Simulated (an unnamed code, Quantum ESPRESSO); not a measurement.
# AlN (Fm-3m): converging a phonon run, part 4 of 5

Wanted: convergence of the phonon frequencies of AlN (Fm-3m).

Quantum ESPRESSO 7.5; DFT LDA, scalar-relativistic, plane waves, PseudoDojo norm-conserving pseudopotentials.

So far. Step 18 (Linear response at Γ, cutoff 105 Ry): The highest optical mode without the LO-TO term lies at 483.5 cm⁻¹, -0.1 from the run before. Step 19 (The series together: ecutwfc): The optical modes lie up to 47.4 cm⁻¹ from the reference run of the series, and 0.06 cm⁻¹ in the run next to it. These are the frequencies of ph.x before the sum rule. The relaxed cell has a = 4.004 Å (conventional setting).

### Step 21. Zone-centre response, tr2_ph 1e-10

It starts from a fresh copy of the ground state of step 4.

The input, ph.in:

```
phonons
&INPUTPH
  prefix = 'x'
  outdir = './tmp'
  fildyn = 's.dyn'
  tr2_ph = 1.0d-10
  epsil  = .true.
/
0.000000000 0.000000000 0.000000000
```

On the command line:

```console
OMP_NUM_THREADS=1 mpirun -n 2 ph.x -nk 2 -in ph.in > ph.out
```

The program printed:

```text
[banners, grids, parts of the stress and lines that vanish by symmetry left out]
[banner, memory and clock lines left out]
Program PHONON v.7.5

[...]
Exchange-correlation= PW
                           (   1   4   0   0   0   0   0)
[...]
kinetic-energy cut-off    =      84.0000  Ry
     charge density cut-off    =     336.0000  Ry
     convergence threshold     =      1.0E-10
[...]
Exchange-correlation= PW
                           (   1   4   0   0   0   0   0)
[...]
q = (   0.0000000   0.0000000   0.0000000 )
     49 Sym.Ops. (with q -> -q+G )
     G cutoff =  487.1465  (  11191 G-vectors)     FFT grid: ( 32, 32, 32)
     number of k points=    29
[...]
Mode symmetry, O_h (m-3m)  point group:
[...]
Dielectric constant
[...]
End of electric fields calculation
          Dielectric constant in cartesian axis
          (       4.991672921      -0.000000000      -0.000000000 )
[...]
Ey  (        0.00000        2.92791       -0.00000 )
      Ez  (        0.00000       -0.00000        2.92791 )
           atom    2  N     Mean Z*:       -2.97095
      Ex  (       -2.97095       -0.00000       -0.00000 )
      Ey  (       -0.00000       -2.97095       -0.00000 )
      Ez  (       -0.00000        0.00000       -2.97095 )
          Effective charges Sum: Mean:       -0.04303
[...]
Effective charges (d Force / dE) in cartesian axis with asr applied:
           atom    1  Al    Mean Z*:        2.94943
[...]
atom    2  N     Mean Z*:       -2.94943
[...]
q = (    0.000000000   0.000000000   0.000000000 )
[...]
freq (    1) =       1.639362 [THz] =      54.683221 [cm-1]
     freq (    2) =       1.639362 [THz] =      54.683221 [cm-1]
     freq (    3) =       1.639362 [THz] =      54.683221 [cm-1]
     freq (    4) =      14.353710 [THz] =     478.788219 [cm-1]
     freq (    5) =      14.353710 [THz] =     478.788219 [cm-1]
     freq (    6) =      14.353710 [THz] =     478.788219 [cm-1]
[...]
Mode symmetry, O_h (m-3m)  point group:
     freq (   1-   3) =         54.7  [cm-1]   --> T_1u G_15  G_4- I
     freq (   4-   6) =        478.8  [cm-1]   --> T_1u G_15  G_4- I
```

### Step 22. Zone-centre response, tr2_ph 1e-12

It starts from a fresh copy of the ground state of step 4.

Changes to ph.in since step 21:

```diff
@@ -5,3 +5,3 @@
   fildyn = 's.dyn'
-  tr2_ph = 1.0d-10
+  tr2_ph = 1.0d-12
   epsil  = .true.
```

The program printed:

```text
[banners, grids, parts of the stress and lines that vanish by symmetry left out]
[banner, memory and clock lines left out]
Program PHONON v.7.5

[...]
Exchange-correlation= PW
                           (   1   4   0   0   0   0   0)
[...]
kinetic-energy cut-off    =      84.0000  Ry
     charge density cut-off    =     336.0000  Ry
     convergence threshold     =      1.0E-12
[...]
Exchange-correlation= PW
                           (   1   4   0   0   0   0   0)
[...]
q = (   0.0000000   0.0000000   0.0000000 )
     49 Sym.Ops. (with q -> -q+G )
     G cutoff =  487.1465  (  11191 G-vectors)     FFT grid: ( 32, 32, 32)
     number of k points=    29
[...]
Mode symmetry, O_h (m-3m)  point group:
[...]
Dielectric constant
[...]
End of electric fields calculation
          Dielectric constant in cartesian axis
          (       4.986088350       0.000000000      -0.000000000 )
[...]
Ey  (        0.00000        2.92602       -0.00000 )
      Ez  (        0.00000       -0.00000        2.92602 )
           atom    2  N     Mean Z*:       -2.93711
      Ex  (       -2.93711        0.00000       -0.00000 )
      Ey  (        0.00000       -2.93711       -0.00000 )
      Ez  (       -0.00000       -0.00000       -2.93711 )
          Effective charges Sum: Mean:       -0.01110
[...]
Effective charges (d Force / dE) in cartesian axis with asr applied:
           atom    1  Al    Mean Z*:        2.93156
[...]
atom    2  N     Mean Z*:       -2.93156
[...]
q = (    0.000000000   0.000000000   0.000000000 )
[...]
freq (    1) =      -0.537767 [THz] =     -17.937974 [cm-1]
     freq (    2) =      -0.537767 [THz] =     -17.937974 [cm-1]
     freq (    3) =      -0.537767 [THz] =     -17.937974 [cm-1]
     freq (    4) =      14.486905 [THz] =     483.231144 [cm-1]
     freq (    5) =      14.486905 [THz] =     483.231144 [cm-1]
     freq (    6) =      14.486905 [THz] =     483.231144 [cm-1]
[...]
Mode symmetry, O_h (m-3m)  point group:
     freq (   1-   3) =        -17.9  [cm-1]   --> T_1u G_15  G_4- I
     freq (   4-   6) =        483.2  [cm-1]   --> T_1u G_15  G_4- I
```

### Step 23. Zone-centre response, tr2_ph 1e-14

It starts from a fresh copy of the ground state of step 4.

Changes to ph.in since step 22:

```diff
@@ -5,3 +5,3 @@
   fildyn = 's.dyn'
-  tr2_ph = 1.0d-12
+  tr2_ph = 1.0d-14
   epsil  = .true.
```

The program printed:

```text
[banners, grids, parts of the stress and lines that vanish by symmetry left out]
[banner, memory and clock lines left out]
Program PHONON v.7.5

[...]
Exchange-correlation= PW
                           (   1   4   0   0   0   0   0)
[...]
kinetic-energy cut-off    =      84.0000  Ry
     charge density cut-off    =     336.0000  Ry
     convergence threshold     =      1.0E-14
[...]
Exchange-correlation= PW
                           (   1   4   0   0   0   0   0)
[...]
q = (   0.0000000   0.0000000   0.0000000 )
     49 Sym.Ops. (with q -> -q+G )
     G cutoff =  487.1465  (  11191 G-vectors)     FFT grid: ( 32, 32, 32)
     number of k points=    29
[...]
Mode symmetry, O_h (m-3m)  point group:
[...]
Dielectric constant
[...]
End of electric fields calculation
          Dielectric constant in cartesian axis
          (       4.985931390      -0.000000000       0.000000000 )
[...]
Ey  (       -0.00000        2.92602        0.00000 )
      Ez  (       -0.00000        0.00000        2.92602 )
           atom    2  N     Mean Z*:       -2.93585
      Ex  (       -2.93585        0.00000        0.00000 )
      Ey  (        0.00000       -2.93585       -0.00000 )
      Ez  (        0.00000       -0.00000       -2.93585 )
          Effective charges Sum: Mean:       -0.00983
[...]
Effective charges (d Force / dE) in cartesian axis with asr applied:
           atom    1  Al    Mean Z*:        2.93093
[...]
atom    2  N     Mean Z*:       -2.93093
[...]
q = (    0.000000000   0.000000000   0.000000000 )
[...]
freq (    1) =      -0.154034 [THz] =      -5.138012 [cm-1]
     freq (    2) =      -0.154034 [THz] =      -5.138012 [cm-1]
     freq (    3) =      -0.154034 [THz] =      -5.138012 [cm-1]
     freq (    4) =      14.495980 [THz] =     483.533849 [cm-1]
     freq (    5) =      14.495980 [THz] =     483.533849 [cm-1]
     freq (    6) =      14.495980 [THz] =     483.533849 [cm-1]
[...]
Mode symmetry, O_h (m-3m)  point group:
     freq (   1-   3) =         -5.1  [cm-1]   --> T_1u G_15  G_4- I
     freq (   4-   6) =        483.5  [cm-1]   --> T_1u G_15  G_4- I
```

### Step 24. Zone-centre response, tr2_ph 1e-16

It starts from a fresh copy of the ground state of step 4.

Changes to ph.in since step 23:

```diff
@@ -5,3 +5,3 @@
   fildyn = 's.dyn'
-  tr2_ph = 1.0d-14
+  tr2_ph = 1.0d-16
   epsil  = .true.
```

The program printed:

```text
[banners, grids, parts of the stress and lines that vanish by symmetry left out]
[banner, memory and clock lines left out]
Program PHONON v.7.5

[...]
Exchange-correlation= PW
                           (   1   4   0   0   0   0   0)
[...]
kinetic-energy cut-off    =      84.0000  Ry
     charge density cut-off    =     336.0000  Ry
     convergence threshold     =      1.0E-16
[...]
Exchange-correlation= PW
                           (   1   4   0   0   0   0   0)
[...]
q = (   0.0000000   0.0000000   0.0000000 )
     49 Sym.Ops. (with q -> -q+G )
     G cutoff =  487.1465  (  11191 G-vectors)     FFT grid: ( 32, 32, 32)
     number of k points=    29
[...]
Mode symmetry, O_h (m-3m)  point group:
[...]
Dielectric constant
[...]
End of electric fields calculation
          Dielectric constant in cartesian axis
          (       4.985966811      -0.000000000      -0.000000000 )
[...]
Ey  (       -0.00000        2.92602        0.00000 )
      Ez  (       -0.00000        0.00000        2.92602 )
           atom    2  N     Mean Z*:       -2.93604
      Ex  (       -2.93604       -0.00000       -0.00000 )
      Ey  (       -0.00000       -2.93604        0.00000 )
      Ez  (       -0.00000        0.00000       -2.93604 )
          Effective charges Sum: Mean:       -0.01002
[...]
Effective charges (d Force / dE) in cartesian axis with asr applied:
           atom    1  Al    Mean Z*:        2.93103
[...]
atom    2  N     Mean Z*:       -2.93103
[...]
q = (    0.000000000   0.000000000   0.000000000 )
[...]
freq (    1) =      -0.095914 [THz] =      -3.199342 [cm-1]
     freq (    2) =      -0.095914 [THz] =      -3.199342 [cm-1]
     freq (    3) =      -0.095914 [THz] =      -3.199342 [cm-1]
     freq (    4) =      14.498127 [THz] =     483.605458 [cm-1]
     freq (    5) =      14.498127 [THz] =     483.605458 [cm-1]
     freq (    6) =      14.498127 [THz] =     483.605458 [cm-1]
[...]
Mode symmetry, O_h (m-3m)  point group:
     freq (   1-   3) =         -3.2  [cm-1]   --> T_1u G_15  G_4- I
     freq (   4-   6) =        483.6  [cm-1]   --> T_1u G_15  G_4- I
```

The highest optical mode without the LO-TO term lies at 483.6 cm⁻¹, +0.1 from the run before; 18 response iterations.

### Step 25. Linear response at Γ, tr2_ph 1e-18

It starts from a fresh copy of the ground state of step 4.

Changes to ph.in since step 24:

```diff
@@ -5,3 +5,3 @@
   fildyn = 's.dyn'
-  tr2_ph = 1.0d-16
+  tr2_ph = 1.0d-18
   epsil  = .true.
```

The program printed:

```text
[banners, grids, parts of the stress and lines that vanish by symmetry left out]
[banner, memory and clock lines left out]
Program PHONON v.7.5

[...]
Exchange-correlation= PW
                           (   1   4   0   0   0   0   0)
[...]
kinetic-energy cut-off    =      84.0000  Ry
     charge density cut-off    =     336.0000  Ry
     convergence threshold     =      1.0E-18
[...]
Exchange-correlation= PW
                           (   1   4   0   0   0   0   0)
[...]
q = (   0.0000000   0.0000000   0.0000000 )
     49 Sym.Ops. (with q -> -q+G )
     G cutoff =  487.1465  (  11191 G-vectors)     FFT grid: ( 32, 32, 32)
     number of k points=    29
[...]
Mode symmetry, O_h (m-3m)  point group:
[...]
Dielectric constant
[...]
End of electric fields calculation
          Dielectric constant in cartesian axis
          (       4.985966811      -0.000000000      -0.000000000 )
[...]
Ey  (       -0.00000        2.92602        0.00000 )
      Ez  (       -0.00000        0.00000        2.92602 )
           atom    2  N     Mean Z*:       -2.93604
      Ex  (       -2.93604       -0.00000       -0.00000 )
      Ey  (       -0.00000       -2.93604        0.00000 )
      Ez  (       -0.00000        0.00000       -2.93604 )
          Effective charges Sum: Mean:       -0.01002
[...]
Effective charges (d Force / dE) in cartesian axis with asr applied:
           atom    1  Al    Mean Z*:        2.93103
[...]
atom    2  N     Mean Z*:       -2.93103
[...]
q = (    0.000000000   0.000000000   0.000000000 )
[...]
freq (    1) =      -0.040697 [THz] =      -1.357503 [cm-1]
     freq (    2) =      -0.040697 [THz] =      -1.357503 [cm-1]
     freq (    3) =      -0.040697 [THz] =      -1.357503 [cm-1]
     freq (    4) =      14.497929 [THz] =     483.598874 [cm-1]
     freq (    5) =      14.497929 [THz] =     483.598874 [cm-1]
     freq (    6) =      14.497929 [THz] =     483.598874 [cm-1]
[...]
Mode symmetry, O_h (m-3m)  point group:
     freq (   1-   3) =         -1.4  [cm-1]   --> T_1u G_15  G_4- I
     freq (   4-   6) =        483.6  [cm-1]   --> T_1u G_15  G_4- I
```

The highest optical mode without the LO-TO term lies at 483.6 cm⁻¹, -0.0 from the run before; 20 response iterations.

### Step 26. Zone-centre response, tr2_ph 1e-20

It starts from a fresh copy of the ground state of step 4.

Changes to ph.in since step 25:

```diff
@@ -5,3 +5,3 @@
   fildyn = 's.dyn'
-  tr2_ph = 1.0d-18
+  tr2_ph = 1.0d-20
   epsil  = .true.
```

The program printed:

```text
[banners, grids, parts of the stress and lines that vanish by symmetry left out]
[banner, memory and clock lines left out]
Program PHONON v.7.5

[...]
Exchange-correlation= PW
                           (   1   4   0   0   0   0   0)
[...]
kinetic-energy cut-off    =      84.0000  Ry
     charge density cut-off    =     336.0000  Ry
     convergence threshold     =      1.0E-20
[...]
Exchange-correlation= PW
                           (   1   4   0   0   0   0   0)
[...]
q = (   0.0000000   0.0000000   0.0000000 )
     49 Sym.Ops. (with q -> -q+G )
     G cutoff =  487.1465  (  11191 G-vectors)     FFT grid: ( 32, 32, 32)
     number of k points=    29
[...]
Mode symmetry, O_h (m-3m)  point group:
[...]
Dielectric constant
[...]
End of electric fields calculation
          Dielectric constant in cartesian axis
          (       4.985967303      -0.000000000      -0.000000000 )
[...]
Ey  (       -0.00000        2.92602        0.00000 )
      Ez  (        0.00000        0.00000        2.92602 )
           atom    2  N     Mean Z*:       -2.93603
      Ex  (       -2.93603       -0.00000       -0.00000 )
      Ey  (       -0.00000       -2.93603        0.00000 )
      Ez  (       -0.00000        0.00000       -2.93603 )
          Effective charges Sum: Mean:       -0.01001
[...]
Effective charges (d Force / dE) in cartesian axis with asr applied:
           atom    1  Al    Mean Z*:        2.93103
[...]
atom    2  N     Mean Z*:       -2.93103
[...]
q = (    0.000000000   0.000000000   0.000000000 )
[...]
freq (    1) =      -0.043055 [THz] =      -1.436155 [cm-1]
     freq (    2) =      -0.043055 [THz] =      -1.436155 [cm-1]
     freq (    3) =      -0.043055 [THz] =      -1.436155 [cm-1]
     freq (    4) =      14.497929 [THz] =     483.598855 [cm-1]
     freq (    5) =      14.497929 [THz] =     483.598855 [cm-1]
     freq (    6) =      14.497929 [THz] =     483.598855 [cm-1]
[...]
Mode symmetry, O_h (m-3m)  point group:
     freq (   1-   3) =         -1.4  [cm-1]   --> T_1u G_15  G_4- I
     freq (   4-   6) =        483.6  [cm-1]   --> T_1u G_15  G_4- I
```

The highest optical mode without the LO-TO term lies at 483.6 cm⁻¹, +0.0 from the run before; 23 response iterations.

### Step 27. The series together: tr2_ph

No sum rule. Series, by row:

```csv
tr2_ph,mode 1 (cm⁻¹),mode 2 (cm⁻¹),mode 3 (cm⁻¹),mode 4 (cm⁻¹),mode 5 (cm⁻¹),mode 6 (cm⁻¹),mean ε∞,pressure (GPa)
1.00e-8,230,230,230,819,819,819,5.008,-0.01
1.00e-10,54.68,54.68,54.68,478.8,478.8,478.8,4.992,-0.01
1.00e-12,-17.94,-17.94,-17.94,483.2,483.2,483.2,4.986,-0.01
1.00e-14,-5.14,-5.14,-5.14,483.5,483.5,483.5,4.986,-0.01
1.00e-16,-3.2,-3.2,-3.2,483.6,483.6,483.6,4.986,-0.01
1.00e-18,-1.36,-1.36,-1.36,483.6,483.6,483.6,4.986,-0.01
1.00e-20,-1.44,-1.44,-1.44,483.6,483.6,483.6,4.986,-0.01
```

Shifts of the modes along the series. The frequency less that of the tightest run, optical mode 1 by log10 tr2_ph:

```csv
log10 tr2_ph,"frequency less that of the tightest run, optical mode 1 (cm⁻¹)"
-20.00,0
-18.00,0
-16.00,0.01
-14.00,-0.07
-12.00,-0.37
-10.00,-4.81
-8.00,335
```

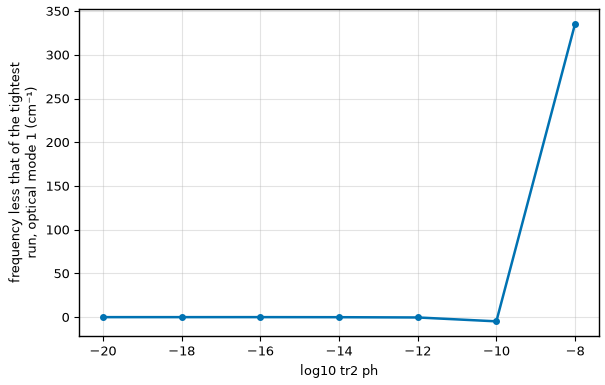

Frequency less that of the tightest run, optical mode 1 against log10 tr2_ph.

The loosest runs are far off; in its optical modes the run next to the reference lies 0.00 cm⁻¹ from it.

(Part 4 of 5 ends here.)

[Host names and launcher messages were left out of these logs when they were recorded.]

[Logs are printed without paths, hosts, clocks, repeated set-up lines and the standing remarks that a program may print on its own settings, such as how far it seeks lower states.]

[Hosts, paths, dates, database ids (printed as entryN), source tags and the programs' standing remarks are cut or masked in the printed files.]
